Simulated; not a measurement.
# Sc2NO2: a trial structure relaxed

Where does this trial cell of Sc2NO2 go when cell and atoms are let free?

Program: an electronic-structure code. Level of theory: DFT PBE, scalar-relativistic, plane waves, PAW. These are calculated values, not measurements.

## (1) The starting structure

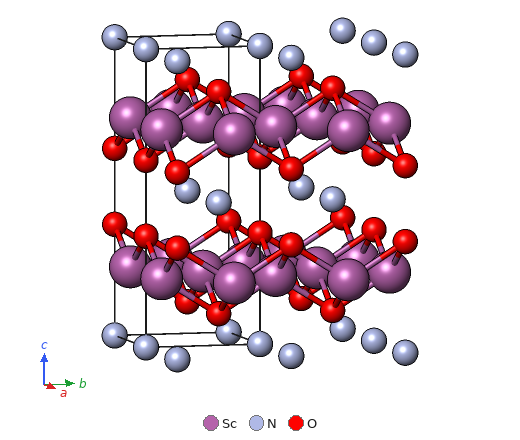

Start, viewed slightly off an axis; scandium pink, nitrogen light blue, oxygen red. 2×2×1 cells are drawn. Atoms on the faces are drawn again on the opposite ones. The cell drawn here is the conventional one.

As a file:

```cif
data_structure
_symmetry_space_group_name_H-M 'I4/mmm'
_symmetry_Int_Tables_number 139
_cell_length_a 3.6461
_cell_length_b 3.6461
_cell_length_c 9.2478
_cell_angle_alpha 90.000
_cell_angle_beta 90.000
_cell_angle_gamma 90.000
_cell_volume 122.94
loop_
_atom_site_label
_atom_site_type_symbol
_atom_site_symmetry_multiplicity
_atom_site_Wyckoff_symbol
_atom_site_fract_x
_atom_site_fract_y
_atom_site_fract_z
_atom_site_occupancy
Sc1 Sc 4 d 0.00000 0.50000 0.25000 1
N1 N 2 a 0.00000 0.00000 0.00000 1
O1 O 4 e 0.50000 0.50000 0.12733 1
```

A structure generator made this guess: species swapped into a database cell of ErFe2Si2 (I4/mmm, No. 139), with N on the Er sites, Sc on the Fe sites and O on the Si sites. The dimensions are guesses.

## (2) A first look at the guess

File input.yaml:

```yaml
crystal:
  lattice:
    - [-1.82305095, 1.82305095, 4.62389667]
    - [1.82305095, -1.82305095, 4.62389667]
    - [1.82305095, 1.82305095, -4.62389667]
  atoms:
    - { symbol: Sc, position: [0.75, 0.25, 0.5] }
    - { symbol: Sc, position: [0.25, 0.75, 0.5] }
    - { symbol: "N", position: [0.0, 0.0, 0.0] }
    - { symbol: O, position: [0.6273306, 0.6273306, 0.0] }
    - { symbol: O, position: [0.3726694, 0.3726694, 0.0] }
basis:
  ecutwfc: 420
kpoints:
  mp_grid: { grid: [6, 6, 6] }
hamiltonian:
  xc: pbe
scf:
  occupations: { method: gaussian, width: 0.1 }
  lower_state_search: "off"
output:
  forces: true
  stress: true
  eigenvalues: true
```

Run with:

```console
> dft run input.yaml --threads 1 --pin off --max-ram 2560MiB --backend cpu --events-out ev --progress --plain --runs-dir out
```

The log of the run (excerpt; [...] marks lines left out):

```text
[...]
SCF converged after 7 iterations
Free energy (F): -5789.404154 eV
[...]
E sigma→0 (E₀):  -5789.390053 eV
Entropy (-TS):   -0.028203 eV (-5.641 meV/atom)
Fermi energy:    9.394784 eV
[...]
--- Forces (eV/Å), atoms counted from 1 ---
  atom   1  Sc     0.00000000     0.00000000     0.00000000
  atom   2  Sc     0.00000000     0.00000000     0.00000000
  atom   3  N      0.00000000     0.00000000     0.00000000
  atom   4  O      0.00000000     0.00000000     4.35158234
  atom   5  O      0.00000000     0.00000000    -4.35158234
[...]
--- Stress (GPa, compression-positive) ---
       26.638950       0.000000       0.000000
        0.000000      26.638950      -0.000000
        0.000000       0.000000     -41.908831
  P = ⅓ Tr σ = 3.7897 GPa (37.897 kbar)
--- Band table (eV; the first three rows and the last of 30) ---
  k-point 0: bands = ["-39.9815", "-39.4278", "-19.1542", "-19.1542", "-18.6039", "-18.0329", "-17.7915", "-17.7915", "-8.9365", "-8.1497", "-2.2971", "4.3108", "4.7470", "4.7470", "5.1162", "6.4008", "6.4008", "8.5644", "8.8829", "9.9658", "9.9658", "11.8755", "13.3649", "13.6303", "13.7359"]
[...]
```

Wall time 0.86 s (1 thread of AMD EPYC 9R45 (Zen 5), shared host); peak memory 0.38 GiB.

From the probe: pressure 3.8 GPa, largest force 4.35 eV/Å, gap on this mesh none (metal). A cheap, loose relaxation comes first.

## (3) Spin check on a coarse mesh

input.yaml: that of step 2 with these lines changed.

```diff
@@ -8,5 +8,5 @@
     - { symbol: Sc, position: [0.25, 0.75, 0.5] }
-    - { symbol: "N", position: [0.0, 0.0, 0.0] }
-    - { symbol: O, position: [0.6273306, 0.6273306, 0.0] }
-    - { symbol: O, position: [0.3726694, 0.3726694, 0.0] }
+    - { symbol: "N", position: [0.0, 0.0, 0.0], spin: 1.0 }
+    - { symbol: O, position: [0.6273306, 0.6273306, 0.0], spin: 1.0 }
+    - { symbol: O, position: [0.3726694, 0.3726694, 0.0], spin: 1.0 }
 basis:
@@ -24 +24,4 @@
   eigenvalues: true
+  populations: true
+magnetization:
+  spin_polarized: true
```

Run with:

```console
> dft run input.yaml --threads 1 --pin off --max-ram 2560MiB --backend cpu --events-out ev --progress --plain --runs-dir out
```

The log of the run (excerpt; [...] marks lines left out):

```text
[...]
SCF converged after 15 iterations
an eigenvalue changed by more than its tolerance at an iteration that met the thresholds in force, so the SCF went on 1 time: the last check found none over its tolerance
Magnetization: 1.5001 μB (20.2500 up, 18.7500 down)
Absolute magnetization: 2.0585 μB (∫|ρ↑−ρ↓|, with the PAW one-centre terms)
[...]
        0.000000      25.212788       0.000000
        0.000000      -0.000000     -33.566850
  P = ⅓ Tr σ = 5.6196 GPa (56.196 kbar)
--- Band table (eV; the first three rows and the last of 60) ---
[... band rows left out ...]
[...]
--- Löwdin populations: 5 sites ---
  site symbol       q [e]    m [muB]
     0     Sc     10.1277    -0.1536
     1     Sc     10.1277    -0.1536
     2      N      5.4512     1.6950
     3      O      6.5773     0.0608
     4      O      6.5773     0.0608
  spilling = 0.003559 (of n_electrons = 39.000000)
```

Run time: 3 s. Hardware: 1 thread of AMD EPYC 9R45 (Zen 5), shared host; peak memory 0.44 GiB.

Site by site:

```csv
atom,moment in the atom's sphere (μB),Löwdin electrons
Sc1,-0.08,10.13
Sc2,-0.08,10.13
N3,1.53,5.45
O4,0.07,6.58
O5,0.07,6.58
```

The same cell is solved with trial moments on N and O. The largest site moment that stays is 1.53 μB and the cell's total 1.50 μB. The workflow keeps spin only above 0.25 μB on a site, so spin is kept from here on.

(Continued in part 2 of 3.)
